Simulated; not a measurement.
# Run report: C2H9AlO, nudged elastic band

The run: nudged elastic band of C2H9AlO. Method and program: RKS PBE0-D4/def2-SVP.

Figures and captions count atoms from 1; the log counts them from 0 in places.

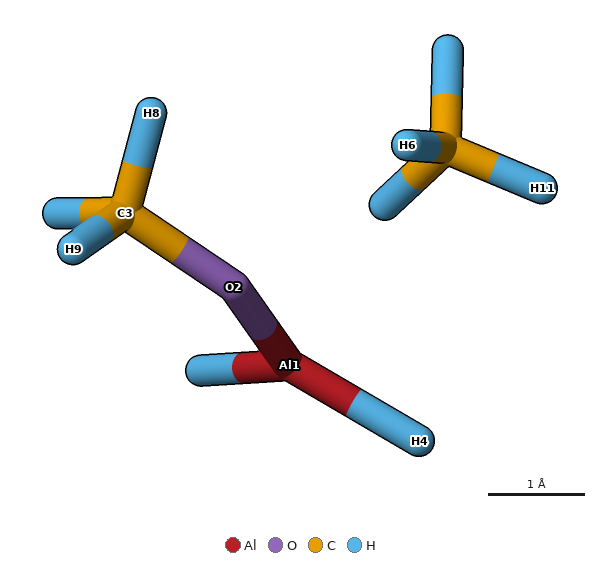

The starting structure (stick view, seen at a tilt; atoms are numbered from 1 in the order of the input). Sticks mark near contacts. Bond lengths as drawn: Al–H 1.58 to 1.59 Å, Al–O 1.69 Å, C–H 1.09 to 1.10 Å and C–O 1.40 Å.

The input:
```yaml
crystal:
  periodic: [false, false, false]
  atoms:
    - {symbol: Al, position_ang: [-0.998557, 0.141681, 0.997180]}
    - {symbol: O, position_ang: [0.187951, 1.305168, 0.679661]}
    - {symbol: C, position_ang: [0.373074, 2.208337, -0.369152]}
    - {symbol: H, position_ang: [-0.846487, -0.667614, 2.342010]}
    - {symbol: H, position_ang: [-2.251624, 0.056003, 0.027828]}
    - {symbol: H, position_ang: [0.971091, -1.152049, -0.115562]}
    - {symbol: C, position_ang: [0.444942, -2.085781, -0.331352]}
    - {symbol: H, position_ang: [1.282762, 1.962169, -0.928882]}
    - {symbol: H, position_ang: [0.488801, 3.223603, 0.024808]}
    - {symbol: H, position_ang: [-0.467209, 2.213599, -1.076249]}
    - {symbol: H, position_ang: [0.589694, -2.783744, 0.491075]}
    - {symbol: H, position_ang: [-0.625913, -1.920833, -0.487998]}
    - {symbol: H, position_ang: [0.851474, -2.500639, -1.253367]}
basis:
  gaussian: {orbitals: def2-SVP}
hamiltonian: {xc: pbe0, dispersion: d4}
neb:
  images: 5
  climbing: true
  max_iterations: 40
  initial_path: idpp
  final_atoms:
    - {symbol: Al, position_ang: [-0.852417, -0.473987, 0.405592]}
    - {symbol: O, position_ang: [0.685544, 0.668027, -0.165123]}
    - {symbol: C, position_ang: [0.512246, 2.091645, -0.149065]}
    - {symbol: H, position_ang: [-0.978232, 0.069166, 1.907540]}
    - {symbol: H, position_ang: [-1.952967, 0.074436, -0.632324]}
    - {symbol: H, position_ang: [1.062527, 0.382963, -1.003749]}
    - {symbol: C, position_ang: [-0.077184, -2.249122, 0.054088]}
    - {symbol: H, position_ang: [1.475214, 2.579240, -0.302395]}
    - {symbol: H, position_ang: [0.127383, 2.336690, 0.838641]}
    - {symbol: H, position_ang: [-0.207804, 2.399450, -0.909045]}
    - {symbol: H, position_ang: [0.814680, -2.444671, 0.657743]}
    - {symbol: H, position_ang: [-0.800270, -3.035751, 0.296117]}
    - {symbol: H, position_ang: [0.191278, -2.398186, -0.998023]}
```

Launch command:
```bash
dft run in.yaml --threads 4 --pin off --events-out ev --progress --plain --max-ram 9574MiB
```

The program's output:
```
Functional definition: PBE0
  name "PBE0"
  cite "Adamo & Barone, J. Chem. Phys. 110, 6158 (1999) doi:10.1063/1.478522"
  cite "Perdew, Burke & Ernzerhof, Phys. Rev. Lett. 77, 3865 (1996) doi:10.1103/PhysRevLett.77.3865"
  parent pbe
  parameter a = 0.25
  parameter kappa = 0.804
  parameter beta = 0.06672455060314922
  exchange = (1 - a)*pbe_x(kappa = kappa, mu = beta*pi^2/3) + a*exact_x
  correlation = pbe_c(beta = beta)
1130 factors; integrals over basis functions are off by at most 3.6e-4 eV
mean field evaluation 1: about -10844.5437 eV, gradient 5.8e1 eV
mean field evaluation 2: about -10835.0122 eV, gradient 9.0e1 eV
mean field evaluation 4: about -10851.9010 eV, gradient 3.1e0 eV
mean field evaluation 8: about -10851.9444 eV, gradient 1.7e-1 eV
mean field evaluation 16: about -10851.9445 eV, gradient 2.0e-5 eV
mean field -10851.94450419 eV, -398.8016048169 hartree, gradient 2.0e-5 eV, S^2 0.000000; 0 other end points of the search recorded, 0 dependent functions left out
the calculation of the forces begins
reference -10851.94453718 eV, -398.8016060291 hartree; 21, 21 occupied and 84, 84 virtual orbitals, 1130 factors
1132 factors; integrals over basis functions are off by at most 1.0e-3 eV
mean field -10851.44787381 eV, -398.7833539871 hartree, gradient 1.5e-5 eV, S^2 0.000000; 0 other end points of the search recorded, 0 dependent functions left out
[... from here on the field's lines of each further geometry are left out, up to the last ...]
WARN: NEB end point (image 0): max|allowed force component| = 4.176e-1 eV/Å (the criterion of neb.relax_end_points is 1.000e-2). That is over neb.f_tol: it is no minimum, so the barrier can be far off. Relax it first
WARN: NEB end point (image 6): max|allowed force component| = 5.368e-1 eV/Å (the criterion of neb.relax_end_points is 1.000e-2). That is over neb.f_tol: it is no minimum, so the barrier can be far off. Relax it first
NEB iter   1: max|band force component| = 4.833e0 eV/Å  barrier→ = 3.9780 eV  barrier← = 3.4905 eV  Δτ_max = 0.2000 Å  (174 SCF iters)
NEB iter   2: max|band force component| = 3.176e0 eV/Å  barrier→ = 2.4516 eV  barrier← = 1.9641 eV  Δτ_max = 0.2000 Å  (143 SCF iters)
NEB iter   3: max|band force component| = 1.064e1 eV/Å  barrier→ = 1.6537 eV  barrier← = 1.1662 eV  Δτ_max = 0.1029 Å  (137 SCF iters)
NEB iter   4: max|band force component| = 2.865e0 eV/Å  barrier→ = 1.4405 eV  barrier← = 0.9530 eV  Δτ_max = 0.1620 Å  (134 SCF iters)
NEB iter   5: max|band force component| = 1.435e0 eV/Å  barrier→ = 1.2908 eV  barrier← = 0.8033 eV  Δτ_max = 0.1980 Å  (129 SCF iters)
NEB iter   6: max|band force component| = 4.251e-1 eV/Å  barrier→ = 1.2973 eV  barrier← = 0.8098 eV  CI = image 3  Δτ_max = 0.1254 Å  (126 SCF iters)
NEB iter   7: max|band force component| = 3.442e-1 eV/Å  barrier→ = 1.2298 eV  barrier← = 0.7423 eV  CI = image 3  Δτ_max = 0.1479 Å  (126 SCF iters)
NEB iter   8: max|band force component| = 3.038e-1 eV/Å  barrier→ = 1.2104 eV  barrier← = 0.7229 eV  CI = image 3  Δτ_max = 0.1113 Å  (124 SCF iters)
NEB iter   9: max|band force component| = 1.271e-1 eV/Å  barrier→ = 1.2025 eV  barrier← = 0.7150 eV  CI = image 3  Δτ_max = 0.0415 Å  (125 SCF iters)
NEB iter  10: max|band force component| = 7.470e-2 eV/Å  barrier→ = 1.2006 eV  barrier← = 0.7131 eV  CI = image 3  Δτ_max = 0.0486 Å  (127 SCF iters)
NEB iter  11: max|band force component| = 7.718e-2 eV/Å  barrier→ = 1.1995 eV  barrier← = 0.7120 eV  CI = image 3  Δτ_max = 0.0243 Å  (126 SCF iters)
NEB iter  12: max|band force component| = 5.102e-2 eV/Å  barrier→ = 1.1982 eV  barrier← = 0.7107 eV  CI = image 3  Δτ_max = 0.0243 Å  (118 SCF iters)
the calculation of the forces begins
reference -10851.45442922 eV, -398.7835948937 hartree; 21, 21 occupied and 84, 84 virtual orbitals, 1132 factors
these checks for a lower state are left out or cut short: stability, starts, cluster_reference, orbital_swaps, neighbouring_geometries, increment
1132 factors; integrals over basis functions are off by at most 9.5e-4 eV
mean field -10851.45203929 eV, -398.7835070655 hartree, gradient 1.6e-6 eV, S^2 0.000000; 0 other end points of the search recorded, 0 dependent functions left out
the calculation of the forces begins
reference -10851.45207100 eV, -398.7835082309 hartree; 21, 21 occupied and 84, 84 virtual orbitals, 1132 factors
NEB iter  13: max|band force component| = 3.274e-2 eV/Å  barrier→ = 1.1972 eV  barrier← = 0.7097 eV  CI = image 3  CI's point: of a kind that is not told: the force calls were inconclusive, a negative curvature could not be distinguished from the path's own, the only one lies far off the path, or fixed occupations may fill a level only in part  Δτ_max = 0.0000 Å  (944 SCF iters)
```

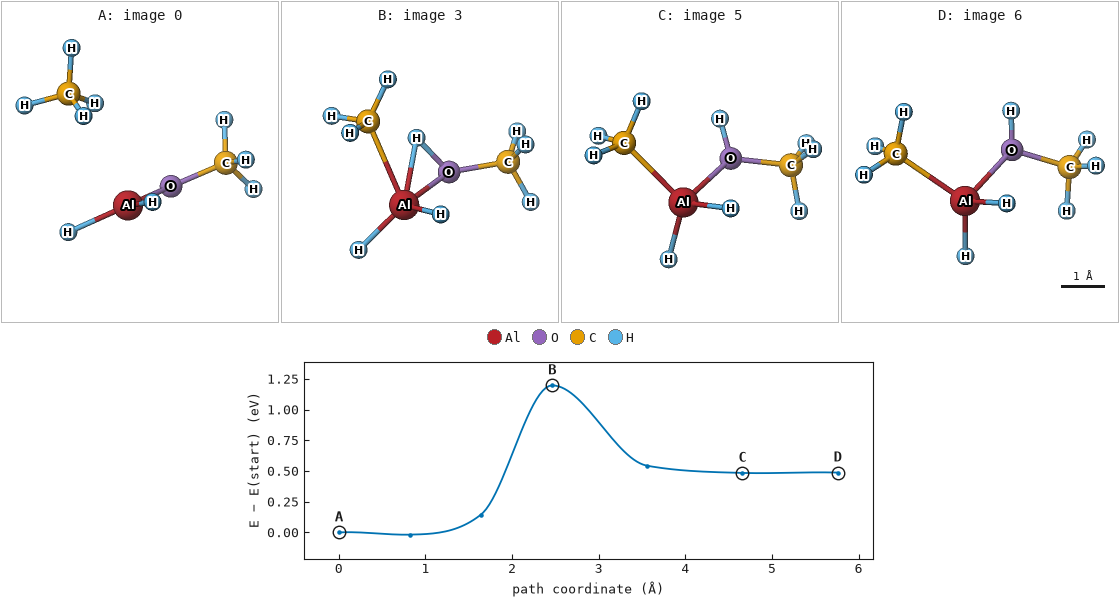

Images of the last band (counted from 0; ball-and-stick, seen at a tilt) above the energy along the path; the line is a cubic interpolation that uses the forces. The highest image is number 3, 1.197 eV above the start and 0.710 eV above the end (the climbing image); the end lies 0.487 eV above the start. The path is 5.76 Å long. The band converged in 13 iterations. The end points carry forces over 0.1 eV/Å, so they aren't fully relaxed minima and the barriers are approximate.

```
Total energy: -10850.91127945 eV, -398.7636345081 hartree
Atom 0 at    -1.033329    -0.184173     0.834480 Å, force    -0.023640     0.011276     0.005477 eV/Å
Atom 1 at     0.543212     0.725639     0.376877 Å, force     0.026704    -0.025492     0.033212 eV/Å
Atom 2 at     0.767906     1.834660    -0.455224 Å, force    -0.007571     0.027602    -0.024997 eV/Å
Atom 3 at    -1.169608    -0.514785     2.380452 Å, force    -0.002275    -0.003328    -0.004148 eV/Å
Atom 4 at    -2.254330     0.319786    -0.056513 Å, force     0.002720     0.006453    -0.000303 eV/Å
Atom 5 at     0.546277    -0.400717    -0.043964 Å, force    -0.004008    -0.000232    -0.012002 eV/Å
Atom 6 at     0.020838    -1.757188    -0.142706 Å, force     0.009881    -0.014059    -0.002398 eV/Å
Atom 7 at     1.839445     1.911355    -0.697551 Å, force    -0.000865    -0.000928    -0.000180 eV/Å
Atom 8 at     0.469237     2.757391     0.066985 Å, force    -0.003861    -0.000817     0.000416 eV/Å
Atom 9 at     0.193467     1.772805    -1.396724 Å, force     0.000322    -0.002207    -0.000040 eV/Å
Atom 10 at     0.647900    -2.381264     0.510837 Å, force     0.002641    -0.003465    -0.001964 eV/Å
Atom 11 at    -0.970864    -2.251548    -0.200960 Å, force     0.000327     0.002832     0.003551 eV/Å
Atom 12 at     0.399847    -1.832060    -1.175988 Å, force    -0.000375     0.002364     0.003376 eV/Å
Dipole moment:     0.292386     0.113026    -0.365797 e Å
```

The last band as extended XYZ (Å, eV, eV/Å):
```
13
Properties=species:S:1:pos:R:3:forces:R:3 image=0 energy=-10852.10845
Al   -0.9986    0.1417    0.9972   -0.2807  -0.3293   0.1191
O     0.1880    1.3052    0.6797    0.2755   0.3515  -0.2426
C     0.3731    2.2083   -0.3692   -0.0232  -0.3105   0.4176
H    -0.8465   -0.6676    2.3420    0.0105  -0.0250   0.0387
H    -2.2516    0.0560    0.0278   -0.0459   0.0034  -0.0316
H     0.9711   -1.1520   -0.1156    0.1075   0.2480   0.0597
C     0.4449   -2.0858   -0.3314   -0.0170   0.0484   0.0101
H     1.2828    1.9622   -0.9289    0.2364  -0.0270  -0.1707
H     0.4888    3.2236    0.0248    0.0434   0.2907   0.0617
H    -0.4672    2.2136   -1.0762   -0.2063   0.0274  -0.2089
H     0.5897   -2.7837    0.4911    0.0432  -0.1980   0.2269
H    -0.6259   -1.9208   -0.4880   -0.2537   0.0381  -0.0314
H     0.8515   -2.5006   -1.2534    0.1103  -0.1175  -0.2484
13
Properties=species:S:1:pos:R:3:forces:R:3 image=1 energy=-10852.12635
Al   -1.0552    0.1263    0.9432   -0.0018   0.0035  -0.0026
O     0.1873    1.2587    0.6430   -0.0007   0.0050   0.0088
C     0.5243    2.1637   -0.3530   -0.0035   0.0035  -0.0039
H    -0.9704   -0.6403    2.3223    0.0004   0.0021  -0.0004
H    -2.2902    0.0577   -0.0552    0.0007  -0.0007  -0.0014
H     0.7269   -1.0312   -0.1455    0.0038  -0.0065   0.0004
C     0.3389   -2.0500   -0.3112    0.0029  -0.0039  -0.0027
H     1.5493    1.9758   -0.7217   -0.0033  -0.0014  -0.0019
H     0.5027    3.1989    0.0323    0.0050   0.0048   0.0010
H    -0.1552    2.1220   -1.2268   -0.0043   0.0072   0.0028
H     0.8376   -2.7347    0.3854   -0.0022  -0.0070   0.0000
H    -0.7508   -2.1170   -0.1624    0.0018   0.0015  -0.0008
H     0.5547   -2.3299   -1.3504    0.0014  -0.0081   0.0008
13
Properties=species:S:1:pos:R:3:forces:R:3 image=2 energy=-10851.96262
Al   -1.0232    0.0369    0.9190    0.0018   0.2358   0.0511
O     0.3611    1.0171    0.5781   -0.1443   0.2013   0.1865
C     0.6503    1.9690   -0.3878   -0.0234   0.0882   0.0179
H    -1.0612   -0.6488    2.3440    0.0353  -0.0395  -0.0358
H    -2.2871    0.1797   -0.0335   -0.0103  -0.0328  -0.0170
H     0.5225   -0.8111   -0.0890   -0.0348  -0.3650  -0.0218
C     0.2123   -1.8638   -0.2700    0.1013  -0.0631  -0.1055
H     1.7274    1.9647   -0.6371   -0.0175  -0.0243   0.0412
H     0.4031    2.9774   -0.0165    0.0331   0.1603  -0.0903
H     0.0935    1.8186   -1.3353   -0.0105   0.0027   0.0304
H     0.7858   -2.5022    0.4101    0.0329  -0.1146  -0.0358
H    -0.8619   -2.0959   -0.1639    0.0210   0.1507   0.0514
H     0.4773   -2.0418   -1.3182    0.0154  -0.1997  -0.0722
13
Properties=species:S:1:pos:R:3:forces:R:3 image=3 energy=-10850.91125
Al   -1.0333   -0.1842    0.8345   -0.0236   0.0113   0.0055
O     0.5432    0.7256    0.3769    0.0267  -0.0255   0.0332
C     0.7679    1.8347   -0.4552   -0.0076   0.0276  -0.0250
H    -1.1696   -0.5148    2.3805   -0.0023  -0.0033  -0.0041
H    -2.2543    0.3198   -0.0565    0.0027   0.0065  -0.0003
H     0.5463   -0.4007   -0.0440   -0.0040  -0.0002  -0.0120
C     0.0208   -1.7572   -0.1427    0.0099  -0.0141  -0.0024
H     1.8394    1.9114   -0.6976   -0.0009  -0.0009  -0.0002
H     0.4692    2.7574    0.0670   -0.0039  -0.0008   0.0004
H     0.1935    1.7728   -1.3967    0.0003  -0.0022   0.0000
H     0.6479   -2.3813    0.5108    0.0026  -0.0035  -0.0020
H    -0.9709   -2.2515   -0.2010    0.0003   0.0028   0.0036
H     0.3998   -1.8321   -1.1760   -0.0004   0.0024   0.0034
13
Properties=species:S:1:pos:R:3:forces:R:3 image=4 energy=-10851.56552
Al   -1.0367   -0.2804    0.7567   -0.0028  -0.0269  -0.0093
O     0.6897    0.6656    0.2940    0.0106  -0.0123   0.0036
C     0.8197    1.8402   -0.4992    0.0009   0.0066  -0.0044
H    -1.1499   -0.1855    2.3496    0.0043   0.0317  -0.0072
H    -2.0762    0.5663   -0.1290    0.0273   0.0258  -0.0105
H     1.1486   -0.0795   -0.1202    0.0995   0.0596  -0.0199
C    -0.3322   -1.9693   -0.0228   -0.0399  -0.0315   0.0119
H     1.8811    2.0173   -0.7243   -0.0053   0.0323   0.0054
H     0.4343    2.6802    0.0905   -0.0252  -0.0100   0.0161
H     0.2403    1.7581   -1.4316   -0.0034   0.0047   0.0028
H     0.4407   -2.4501    0.6030   -0.0169  -0.0088   0.0023
H    -1.1457   -2.7063   -0.1248   -0.0131  -0.0753  -0.0002
H     0.0862   -1.8566   -1.0420   -0.0359   0.0041   0.0095
13
Properties=species:S:1:pos:R:3:forces:R:3 image=5 energy=-10851.62398
Al   -0.9596   -0.2462    0.6266   -0.0021  -0.0006  -0.0031
O     0.7818    0.5632    0.0162    0.0022  -0.0043  -0.0023
C     0.8896    1.8981   -0.4662    0.0011   0.0041  -0.0008
H    -0.9956    0.1820    2.1707    0.0033   0.0044  -0.0041
H    -1.9477    0.5537   -0.3629    0.0029  -0.0011  -0.0043
H     1.2573   -0.0573   -0.5512    0.0035   0.0026  -0.0087
C    -0.4967   -2.1091    0.1443   -0.0024  -0.0046   0.0019
H     1.9482    2.1775   -0.5659   -0.0007   0.0057   0.0046
H     0.4160    2.5465    0.2808   -0.0029  -0.0032   0.0060
H     0.3656    2.0167   -1.4268    0.0013   0.0061   0.0017
H     0.3242   -2.5249    0.7538    0.0002  -0.0019   0.0008
H    -1.3638   -2.7744    0.3000   -0.0015  -0.0019   0.0068
H    -0.2194   -2.2260   -0.9194   -0.0049  -0.0055   0.0015
13
Properties=species:S:1:pos:R:3:forces:R:3 image=6 energy=-10851.62097
Al   -0.9363   -0.1963    0.4479   -0.0439  -0.0202   0.0595
O     0.8265    0.4530   -0.2348    0.0025   0.3246   0.0461
C     1.0107    1.8665   -0.3926   -0.0249  -0.5368   0.0318
H    -0.8992    0.5373    1.8717   -0.0128   0.0166   0.0487
H    -1.8842    0.4787   -0.6635   -0.0364   0.0201  -0.0400
H     1.1075   -0.0150   -1.0278    0.0732  -0.1103  -0.1330
C    -0.6297   -2.1369    0.3232   -0.0331   0.2493   0.0022
H     2.0617    2.0788   -0.5902    0.2887   0.0858  -0.0459
H     0.7147    2.3158    0.5531   -0.0745   0.1608   0.2611
H     0.3766    2.2494   -1.1939   -0.1749   0.1433  -0.2216
H     0.1960   -2.4731    0.9583    0.2162  -0.0923   0.1721
H    -1.5206   -2.6854    0.6482   -0.2304  -0.1461   0.0845
H    -0.4238   -2.4729   -0.6995    0.0502  -0.0948  -0.2654
```

Summary:

| quantity | value |
| --- | --- |
| outcome | converged |
| highest image above the start | 1.197 eV |
| highest image above the end | 0.710 eV |
| dipole moment (one image of the band) | 2.31 D |
| hardware | 4 threads of Arm Neoverse N1, 23 GiB of memory available, shared host |
| wall time | 3.2 min (CPU time 12 min) |
| peak memory | 0.6 GiB |
